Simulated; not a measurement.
**Geometry relaxation, with input and output: Ge5H2 (part 1 of 3)**

Ge5H2 (slab, 28 atoms in the cell), computed with DFT LDA, scalar-relativistic, plane waves, PAW, no spin polarisation.

The structure derives from an entry of the Crystallography Open Database. The input holds or restrains some coordinates.

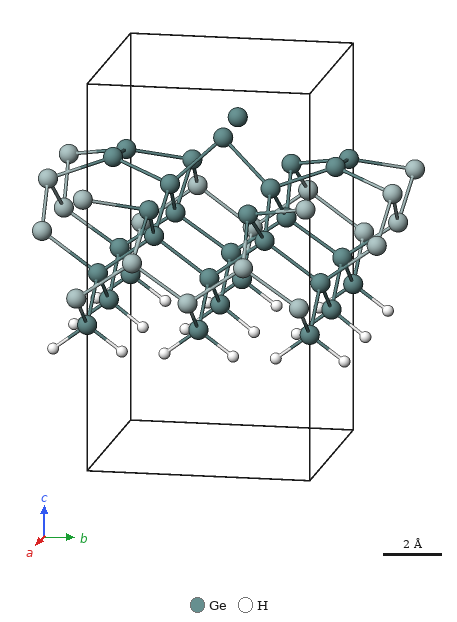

The input geometry (ball-and-stick view of the cell of the calculation, with the vacuum cut short, seen slightly off an axis; neighbours outside the cell are drawn fainter).

### Input file
```yaml
crystal:
  lattice:
    - [7.9504584305, 0.0, 0.0]
    - [0.0, 7.9504584305, 0.0]
    - [0.0, 0.0, 19.3782629924]
  atoms:
    - { symbol: Ge, position: [0.5, 0.5, 0.253192968] }
    - { symbol: Ge, position: [0.5, 0.0, 0.253192968] }
    - { symbol: Ge, position: [0.0, 0.5, 0.253192968] }
    - { symbol: Ge, position: [0.0, 0.0, 0.253192968] }
    - { symbol: Ge, position: [0.75, 0.5, 0.325720406] }
    - { symbol: Ge, position: [0.75, 0.0, 0.325720406] }
    - { symbol: Ge, position: [0.25, 0.5, 0.325720406] }
    - { symbol: Ge, position: [0.25, 0.0, 0.325720406] }
    - { symbol: Ge, position: [0.7478020773, 0.7482687042, 0.3994405622] }
    - { symbol: Ge, position: [0.7478020773, 0.2517312958, 0.3994405622] }
    - { symbol: Ge, position: [0.2511357522, 0.7493698905, 0.3959710918] }
    - { symbol: Ge, position: [0.2511357522, 0.2506301095, 0.3959710918] }
    - { symbol: Ge, position: [-0.0001623077, 0.7226500455, 0.4714494204] }
    - { symbol: Ge, position: [-0.0001623077, 0.2773499545, 0.4714494204] }
    - { symbol: Ge, position: [0.4972244845, 0.7260084235, 0.4726061168] }
    - { symbol: Ge, position: [0.4972244845, 0.2739915765, 0.4726061168] }
    - { symbol: Ge, position: [0.0992347416, 0.0, 0.4951144324] }
    - { symbol: Ge, position: [0.095293228, 0.5, 0.563025576] }
    - { symbol: Ge, position: [0.4028917793, 0.0, 0.508823691] }
    - { symbol: Ge, position: [0.4299150161, 0.5, 0.5567250147] }
    - { symbol: H, position: [0.5090621173, 0.6542935074, 0.2055986752] }
    - { symbol: H, position: [0.5090621173, 0.3457064926, 0.2055986752] }
    - { symbol: H, position: [0.5090621173, 0.1542935074, 0.2055986752] }
    - { symbol: H, position: [0.5090621173, -0.1542935074, 0.2055986752] }
    - { symbol: H, position: [-0.0090621173, 0.3457064926, 0.2055986752] }
    - { symbol: H, position: [-0.0090621173, 0.6542935074, 0.2055986752] }
    - { symbol: H, position: [-0.0090621173, -0.1542935074, 0.2055986752] }
    - { symbol: H, position: [-0.0090621173, 0.1542935074, 0.2055986752] }
basis:
  ecutwfc: 420
kpoints:
  mp_grid: { grid: [3, 3, 1] }
hamiltonian:
  xc: lda
scf:
  occupations: { method: gaussian, width: 0.05 }
output:
  forces: true
  eigenvalues: true
  write_density: true
  write_potential: true
  elf: true
  volumetric_format: npy
relax:
  adjacent_minimum: "off"
  f_tol: 0.03
  max_steps: 30
  constraints:
    - { sites: [0, 1, 2, 3, 4, 5, 6, 7, 20, 21, 22, 23, 24, 25, 26, 27] }
    - { sites: [16, 17], fix: z }
efield:
  axis: 3
  dipole_correction: true
  ramp_width: 0.04
```

Launched with:
```bash
dft run input.yaml --threads 4 --pin off --max-ram 12288MiB --backend cpu --events-out ev --progress --plain --runs-dir out
```

### Output
```
Engine: dft, x86_64-unknown-linux-gnu
Pseudopotentials: kind: paw
Pseudopotential: Ge, paw, valence charge 14, recommended cutoff 420 eV (normal), Ge.paw
Pseudopotential: H, paw, valence charge 1, recommended cutoff 420 eV (normal), H.paw
Functional definition: SPW92
  exchange = slater_x
  correlation = pw_c
Crystal: 28 atoms, lattice volume = 1224.896 Å³
Basis set: ecut = 420 eV, 23905 PW (Γ)
Bands: 173, of which v1, the nominal top of the filled ones, is band 144 counted from 1 (143 counted from 0)
Symmetry: 2 space group operations
Space group: Pm (ITA 6), of the structure as read, at distance tolerance 1.1e-4 Å
k-points: 4 of 9 (time reversal used)
Non-local potential: Ge, projectors of the file, l = 0: 2, l = 1: 2, l = 2: 3, l = 3: 1
Non-local potential: H, projectors of the file, l = 0: 2, l = 1: 1
PAW form: soft (Blöchl's): semilocal exchange-correlation on the pseudo side does not see the compensation charge
PAW frozen core: Ge, regenerated for the run's functional, and the local potential with it (the file was generated under x = pbe(κ = 0.804, μ = 0.2195149727645171), c = pbe(β = 0.06672455060314922))
PAW one-centre angular grid: Ge, 590 points (default); XC on 64 Gauss nodes
PAW one-centre angular grid: H, 110 points (default); XC on 64 Gauss nodes
Initial density: superposition of atomic densities (neutral atoms: chi_scale 0, normalization atom), corrected by the library's trained network
Initial wavefunctions: pseudopotential atomic-orbital guess
Functional: x = slater, c = lda
SCF iter   1: F=—  HF=-84431.624843 eV  |F-HF|=—  |Δ(HF+E_count)|=         —  Δρ=5.01e-3  dr2=6.89e-1  ethr=1.77e-3  p=-0.105 e·Å  D=-1.55e-2 V/Å  ΔV_dip=0.30 eV  dr2_dipole=8.20e-2  V_vac-E_F(+/−)=5.16/4.86 eV  ⟨swp⟩=6.0  Hψ=2522  notcnv=0  defer=39
efield: sawtooth ramp at fractional position 0.8643 (placed from the atoms, in the widest stretch of the axis that holds none; the zero of the levels goes with the place), width 0.0400; the density the first Hamiltonian is built on has a dipole p = -0.105 e·Å; the dipole correction subtracts the counter field D = -1.55e-2 V/Å, which shifts the + side's vacuum level by +0.30 eV against the − side's; the planar-averaged density in the ramp window peaks in size at 4.2e-5 e/Å³
preconditioner: auto → LDOS  [insulator: Δε(μ)=0.052 eV  Ē_g=21.783 eV  σ=0.050 eV  W_gap=0.53  n_scr=200 (ndim 8)  ℏωp=18.0 eV  f_vac=0.568  D(μ)=13.46/eV (n_scr^D=56)  ε∞_Penn≈1.7  β→1.0]
SCF iter   2: F=—  HF=-84431.537950 eV  |F-HF|=—  |Δ(HF+E_count)|=   8.69e-2  Δρ=2.32e-3  dr2=2.27e-1  ethr=2.39e-4  p=-0.137 e·Å  D=-2.02e-2 V/Å  ΔV_dip=0.39 eV  dr2_dipole=6.95e-3  V_vac-E_F(+/−)=5.02/4.63 eV  ⟨swp⟩=3.0  Hψ=990  notcnv=0  defer=94
SCF iter   3: F=—  HF=-84431.487360 eV  |F-HF|=—  |Δ(HF+E_count)|=   5.06e-2  Δρ=9.15e-4  dr2=6.93e-2  ethr=7.88e-5  p=-0.085 e·Å  D=-1.25e-2 V/Å  ΔV_dip=0.24 eV  dr2_dipole=2.15e-2  V_vac-E_F(+/−)=5.02/4.78 eV  ⟨swp⟩=2.5  Hψ=792  notcnv=0  defer=94
SCF iter   4: F=—  HF=-84431.481871 eV  |F-HF|=—  |Δ(HF+E_count)|=   5.49e-3  Δρ=5.19e-4  dr2=2.71e-2  ethr=2.41e-5  p=-0.070 e·Å  D=-1.03e-2 V/Å  ΔV_dip=0.20 eV  dr2_dipole=7.20e-3  V_vac-E_F(+/−)=4.99/4.79 eV  ⟨swp⟩=2.0  Hψ=728  notcnv=0  defer=94
SCF iter   5: F=—  HF=-84431.478959 eV  |F-HF|=—  |Δ(HF+E_count)|=   2.91e-3  Δρ=2.92e-4  dr2=5.24e-3  ethr=9.41e-6  p=-0.056 e·Å  D=-8.21e-3 V/Å  ΔV_dip=0.16 eV  dr2_dipole=1.59e-3  V_vac-E_F(+/−)=4.95/4.79 eV  ⟨swp⟩=2.0  Hψ=727  notcnv=0  defer=94
SCF iter   6: F=—  HF=-84431.478292 eV  |F-HF|=—  |Δ(HF+E_count)|=   6.67e-4  Δρ=1.02e-4  dr2=4.97e-4  ethr=1.82e-6  p=-0.044 e·Å  D=-6.52e-3 V/Å  ΔV_dip=0.13 eV  dr2_dipole=4.86e-5  V_vac-E_F(+/−)=4.93/4.81 eV  ⟨swp⟩=2.0  Hψ=973  notcnv=0  defer=94
SCF iter   7: F=—  HF=-84431.478259 eV  |F-HF|=—  |Δ(HF+E_count)|=   3.30e-5  Δρ=4.44e-5  dr2=8.81e-5  ethr=1.72e-7  p=-0.044 e·Å  D=-6.45e-3 V/Å  ΔV_dip=0.12 eV  dr2_dipole=4.34e-6  V_vac-E_F(+/−)=4.93/4.81 eV  ⟨swp⟩=2.0  Hψ=880  notcnv=0  defer=94
SCF iter   8: F=-84431.478243 eV  HF=-84431.478254 eV  |F-HF|=1.13e-5  |Δ(HF+E_count)|=   4.36e-6  Δρ=2.11e-5  dr2=1.68e-5  ethr=7.81e-9  p=-0.044 e·Å  D=-6.56e-3 V/Å  ΔV_dip=0.13 eV  dr2_dipole=1.10e-7  V_vac-E_F(+/−)=4.94/4.81 eV  ⟨swp⟩=20.0  Hψ=7071  notcnv=0
SCF 1 converged in 8 iterations: F = -84431.478243 eV  dr2 = 1.68e-5
  greatest PAW one-centre occupation: 0.998 electrons in one spin orbital (limit 2), on the Ge atom at site 16 (counted from 0), in its partial waves of l = 2
relax step   1: F+E_penalty+E_count = -84431.47824297 eV  Δ(F+E_penalty+E_count) = +0.000e0 eV  max|allowed force component| = 4.189e-1 eV/Å  Δτ_max = 0.0000 Å  (8 SCF iters, dr2 threshold 2.25e-5 eV, accepted)
Initial density: handed on by an earlier stage of this run
Initial wavefunctions: those handed on with the density
iter 1 solved again at ethr=1.48e-5 eV; its pass at ethr=3.10e-3 eV (dr2=4.28e-2 eV) is discarded
SCF iter   1: F=—  HF=-84431.556137 eV  |F-HF|=—  |Δ(HF+E_count)|=         —  Δρ=1.72e-3  dr2=4.24e-2  ethr=1.48e-5  p=-0.044 e·Å  D=-6.57e-3 V/Å  ΔV_dip=0.13 eV  dr2_dipole=2.57e-4  V_vac-E_F(+/−)=4.94/4.81 eV  ⟨swp⟩=2.0  Hψ=1981  notcnv=0  defer=94
efield: sawtooth ramp at fractional position 0.8643 (handed on by an earlier solve), width 0.0400; the density the first Hamiltonian is built on has a dipole p = -0.044 e·Å; the dipole correction subtracts the counter field D = -6.57e-3 V/Å, which shifts the + side's vacuum level by +0.13 eV against the − side's; the planar-averaged density in the ramp window peaks in size at 2.9e-6 e/Å³
preconditioner: auto → LDOS  [metal: Δε(μ)=0.036 eV  Ē_g=21.771 eV  σ=0.050 eV  W_gap=0.39  n_scr=200 (ndim 8)  ℏωp=18.0 eV  f_vac=0.566  D(μ)=16.96/eV (n_scr^D=76)  β→1.0]
SCF iter   2: F=—  HF=-84431.550901 eV  |F-HF|=—  |Δ(HF+E_count)|=   5.24e-3  Δρ=7.31e-4  dr2=1.76e-2  ethr=1.47e-5  p=-0.048 e·Å  D=-7.07e-3 V/Å  ΔV_dip=0.14 eV  dr2_dipole=2.72e-4  V_vac-E_F(+/−)=4.94/4.81 eV  ⟨swp⟩=2.0  Hψ=758  notcnv=0  defer=94
SCF iter   3: F=—  HF=-84431.549358 eV  |F-HF|=—  |Δ(HF+E_count)|=   1.54e-3  Δρ=5.08e-4  dr2=9.55e-3  ethr=6.12e-6  p=-0.048 e·Å  D=-7.06e-3 V/Å  ΔV_dip=0.14 eV  dr2_dipole=4.97e-7  V_vac-E_F(+/−)=4.95/4.81 eV  ⟨swp⟩=2.0  Hψ=788  notcnv=0  defer=94
SCF iter   4: F=—  HF=-84431.548742 eV  |F-HF|=—  |Δ(HF+E_count)|=   6.16e-4  Δρ=3.44e-4  dr2=4.84e-3  ethr=3.31e-6  p=-0.048 e·Å  D=-7.10e-3 V/Å  ΔV_dip=0.14 eV  dr2_dipole=4.71e-5  V_vac-E_F(+/−)=4.95/4.81 eV  ⟨swp⟩=2.0  Hψ=796  notcnv=0  defer=94
SCF iter   5: F=—  HF=-84431.547943 eV  |F-HF|=—  |Δ(HF+E_count)|=   7.99e-4  Δρ=1.48e-4  dr2=8.00e-4  ethr=1.68e-6  p=-0.049 e·Å  D=-7.22e-3 V/Å  ΔV_dip=0.14 eV  dr2_dipole=2.53e-5  V_vac-E_F(+/−)=4.95/4.81 eV  ⟨swp⟩=2.0  Hψ=896  notcnv=0  defer=94
SCF iter   6: F=—  HF=-84431.547830 eV  |F-HF|=—  |Δ(HF+E_count)|=   1.13e-4  Δρ=6.74e-5  dr2=2.42e-4  ethr=2.78e-7  p=-0.049 e·Å  D=-7.17e-3 V/Å  ΔV_dip=0.14 eV  dr2_dipole=1.10e-5  V_vac-E_F(+/−)=4.95/4.81 eV  ⟨swp⟩=2.0  Hψ=928  notcnv=0  defer=94
SCF iter   7: F=—  HF=-84431.547804 eV  |F-HF|=—  |Δ(HF+E_count)|=   2.66e-5  Δρ=3.85e-5  dr2=7.54e-5  ethr=8.41e-8  p=-0.048 e·Å  D=-7.10e-3 V/Å  ΔV_dip=0.14 eV  dr2_dipole=5.23e-6  V_vac-E_F(+/−)=4.95/4.81 eV  ⟨swp⟩=2.0  Hψ=951  notcnv=0  defer=94
SCF iter   8: F=—  HF=-84431.547793 eV  |F-HF|=—  |Δ(HF+E_count)|=   1.05e-5  Δρ=1.80e-5  dr2=1.45e-5  ethr=2.62e-8  p=-0.048 e·Å  D=-7.05e-3 V/Å  ΔV_dip=0.14 eV  dr2_dipole=1.65e-6  V_vac-E_F(+/−)=4.95/4.81 eV  ⟨swp⟩=2.0  Hψ=904  notcnv=0  defer=94
SCF iter   9: F=-84431.547790 eV  HF=-84431.547792 eV  |F-HF|=2.30e-6  |Δ(HF+E_count)|=   6.75e-7  Δρ=8.58e-6  dr2=2.70e-6  ethr=3.81e-9  p=-0.048 e·Å  D=-7.03e-3 V/Å  ΔV_dip=0.14 eV  dr2_dipole=2.82e-7  V_vac-E_F(+/−)=4.95/4.81 eV  ⟨swp⟩=18.2  Hψ=6682  notcnv=0
SCF 2 converged in 9 iterations: F = -84431.547790 eV  dr2 = 2.70e-6
relax step   2: F+E_penalty+E_count = -84431.54779011 eV  Δ(F+E_penalty+E_count) = -6.955e-2 eV  max|allowed force component| = 6.473e-2 eV/Å  Δτ_max = 0.1183 Å  (9 SCF iters, dr2 threshold 1.10e-5 eV, accepted)
[... from here on the SCF iterations and repeated set-up lines of each step are left out, up to the last step ...]
SCF 3 converged in 11 iterations: F = -84431.552579 eV  dr2 = 6.23e-8
relax step   3: F+E_penalty+E_count = -84431.55257930 eV  Δ(F+E_penalty+E_count) = -4.789e-3 eV  max|allowed force component| = 7.877e-2 eV/Å  Δτ_max = 0.0426 Å  (11 SCF iters, accepted)
SCF 4 converged in 13 iterations: F = -84431.566885 eV  dr2 = 4.66e-8
relax step   4: F+E_penalty+E_count = -84431.56688459 eV  Δ(F+E_penalty+E_count) = -1.431e-2 eV  max|allowed force component| = 2.164e-1 eV/Å  Δτ_max = 0.1466 Å  (13 SCF iters, accepted)
SCF 5 converged in 9 iterations: F = -84431.583864 eV  dr2 = 4.28e-5
relax step   5: F+E_penalty+E_count = -84431.58386374 eV  Δ(F+E_penalty+E_count) = -1.698e-2 eV  max|allowed force component| = 2.150e-1 eV/Å  Δτ_max = 0.1952 Å  (9 SCF iters, dr2 threshold 4.68e-5 eV, accepted)
SCF 6 converged in 9 iterations: F = -84431.612769 eV  dr2 = 4.32e-5
relax step   6: F+E_penalty+E_count = -84431.61276925 eV  Δ(F+E_penalty+E_count) = -2.891e-2 eV  max|allowed force component| = 2.215e-1 eV/Å  Δτ_max = 0.1652 Å  (9 SCF iters, dr2 threshold 4.56e-5 eV, accepted)
SCF 7 converged in 9 iterations: F = -84431.678235 eV  dr2 = 2.06e-5
relax step   7: F+E_penalty+E_count = -84431.67823550 eV  Δ(F+E_penalty+E_count) = -6.547e-2 eV  max|allowed force component| = 3.736e-1 eV/Å  Δτ_max = 0.1952 Å  (9 SCF iters, dr2 threshold 4.84e-5 eV, accepted)
SCF 8 converged in 7 iterations: F = -84431.757423 eV  dr2 = 1.58e-5
relax step   8: F+E_penalty+E_count = -84431.75742259 eV  Δ(F+E_penalty+E_count) = -7.919e-2 eV  max|allowed force component| = 3.961e-1 eV/Å  Δτ_max = 0.1936 Å  (7 SCF iters, dr2 threshold 1.00e-4 eV, accepted)
SCF 9 converged in 7 iterations: F = -84431.824416 eV  dr2 = 3.54e-5
relax step   9: F+E_penalty+E_count = -84431.82441624 eV  Δ(F+E_penalty+E_count) = -6.699e-2 eV  max|allowed force component| = 1.642e-1 eV/Å  Δτ_max = 0.1922 Å  (7 SCF iters, dr2 threshold 1.00e-4 eV, accepted)
SCF 10 converged in 9 iterations: F = -84431.836775 eV  dr2 = 2.82e-6
relax step  10: F+E_penalty+E_count = -84431.83677489 eV  Δ(F+E_penalty+E_count) = -1.236e-2 eV  max|allowed force component| = 1.196e-1 eV/Å  Δτ_max = 0.0592 Å  (9 SCF iters, dr2 threshold 4.63e-6 eV, accepted)
SCF 11 converged in 8 iterations: F = -84431.835318 eV  dr2 = 7.06e-7
relax step  11: F+E_penalty+E_count = -84431.83531845 eV  Δ(F+E_penalty+E_count) = +1.456e-3 eV  max|allowed force component| = 1.420e-1 eV/Å  Δτ_max = 0.0668 Å  (8 SCF iters, dr2 threshold 2.46e-6 eV, rejected (line search))
SCF iter   1: F=—  HF=-84431.840072 eV  |F-HF|=—  |Δ(HF+E_count)|=         —  Δρ=4.72e-4  dr2=3.04e-3  ethr=1.20e-5  p=-0.058 e·Å  D=-8.50e-3 V/Å  ΔV_dip=0.16 eV  dr2_dipole=3.03e-4  V_vac-E_F(+/−)=4.91/4.74 eV  ⟨swp⟩=3.0  Hψ=1452  notcnv=0  defer=92
efield: sawtooth ramp at fractional position 0.8643 (handed on by an earlier solve), width 0.0400; the density the first Hamiltonian is built on has a dipole p = -0.058 e·Å; the dipole correction subtracts the counter field D = -8.50e-3 V/Å, which shifts the + side's vacuum level by +0.16 eV against the − side's; the planar-averaged density in the ramp window peaks in size at 1.2e-5 e/Å³
preconditioner: auto → LDOS  [metal: Δε(μ)=0.046 eV  Ē_g=21.771 eV  σ=0.050 eV  W_gap=0.46  n_scr=200 (ndim 8)  ℏωp=18.0 eV  f_vac=0.568  D(μ)=10.13/eV (n_scr^D=38)  β→1.0]
SCF iter   2: F=—  HF=-84431.839760 eV  |F-HF|=—  |Δ(HF+E_count)|=   3.12e-4  Δρ=2.37e-4  dr2=1.49e-3  ethr=1.05e-6  p=-0.064 e·Å  D=-9.42e-3 V/Å  ΔV_dip=0.18 eV  dr2_dipole=1.80e-4  V_vac-E_F(+/−)=4.92/4.73 eV  ⟨swp⟩=2.0  Hψ=1376  notcnv=0  defer=92
SCF iter   3: F=—  HF=-84431.839432 eV  |F-HF|=—  |Δ(HF+E_count)|=   3.28e-4  Δρ=5.19e-5  dr2=9.31e-5  ethr=5.18e-7  p=-0.059 e·Å  D=-8.75e-3 V/Å  ΔV_dip=0.17 eV  dr2_dipole=9.84e-6  V_vac-E_F(+/−)=4.91/4.74 eV  ⟨swp⟩=2.0  Hψ=1178  notcnv=0  defer=92
SCF iter   4: F=—  HF=-84431.839648 eV  |F-HF|=—  |Δ(HF+E_count)|=   2.16e-4  Δρ=1.99e-5  dr2=1.01e-5  ethr=3.23e-8  p=-0.060 e·Å  D=-8.82e-3 V/Å  ΔV_dip=0.17 eV  dr2_dipole=9.93e-8  V_vac-E_F(+/−)=4.91/4.74 eV  ⟨swp⟩=2.0  Hψ=1178  notcnv=0  defer=92
SCF iter   5: F=—  HF=-84431.839648 eV  |F-HF|=—  |Δ(HF+E_count)|=   6.87e-8  Δρ=8.67e-6  dr2=2.75e-6  ethr=3.51e-9  p=-0.060 e·Å  D=-8.79e-3 V/Å  ΔV_dip=0.17 eV  dr2_dipole=6.61e-8  V_vac-E_F(+/−)=4.91/4.74 eV  ⟨swp⟩=2.0  Hψ=1178  notcnv=0  defer=92
SCF iter   6: F=—  HF=-84431.839648 eV  |F-HF|=—  |Δ(HF+E_count)|=   4.10e-8  Δρ=4.18e-6  dr2=6.12e-7  ethr=9.56e-10  p=-0.059 e·Å  D=-8.78e-3 V/Å  ΔV_dip=0.17 eV  dr2_dipole=2.01e-8  V_vac-E_F(+/−)=4.91/4.74 eV  ⟨swp⟩=2.0  Hψ=1116  notcnv=0  defer=92
SCF iter   7: F=—  HF=-84431.839648 eV  |F-HF|=—  |Δ(HF+E_count)|=   6.38e-8  Δρ=2.14e-6  dr2=1.52e-7  ethr=2.13e-10  p=-0.059 e·Å  D=-8.78e-3 V/Å  ΔV_dip=0.17 eV  dr2_dipole=4.43e-9  V_vac-E_F(+/−)=4.91/4.74 eV  ⟨swp⟩=2.2  Hψ=1101  notcnv=0  defer=92
SCF iter   8: F=-84431.839648 eV  HF=-84431.839648 eV  |F-HF|=2.41e-8  |Δ(HF+E_count)|=   1.34e-8  Δρ=1.07e-6  dr2=3.54e-8  ethr=3.47e-11  p=-0.059 e·Å  D=-8.78e-3 V/Å  ΔV_dip=0.17 eV  dr2_dipole=1.06e-9  V_vac-E_F(+/−)=4.91/4.74 eV  ⟨swp⟩=15.2  Hψ=4746  notcnv=0
SCF 12 converged in 8 iterations: F = -84431.839648 eV  dr2 = 3.54e-8
relax step  12: F+E_penalty+E_count = -84431.83964795 eV  Δ(F+E_penalty+E_count) = -2.873e-3 eV  max|allowed force component| = 2.326e-2 eV/Å  Δτ_max = 0.0266 Å  (8 SCF iters, accepted)
```

The LDA relaxation behind this (28 atoms in its input) took 3.4 min on 4 threads of Intel Xeon 6975P-C (Granite Rapids), with a peak memory of 3.4 GiB. The host was shared, so the time is rough. The program was a development build.
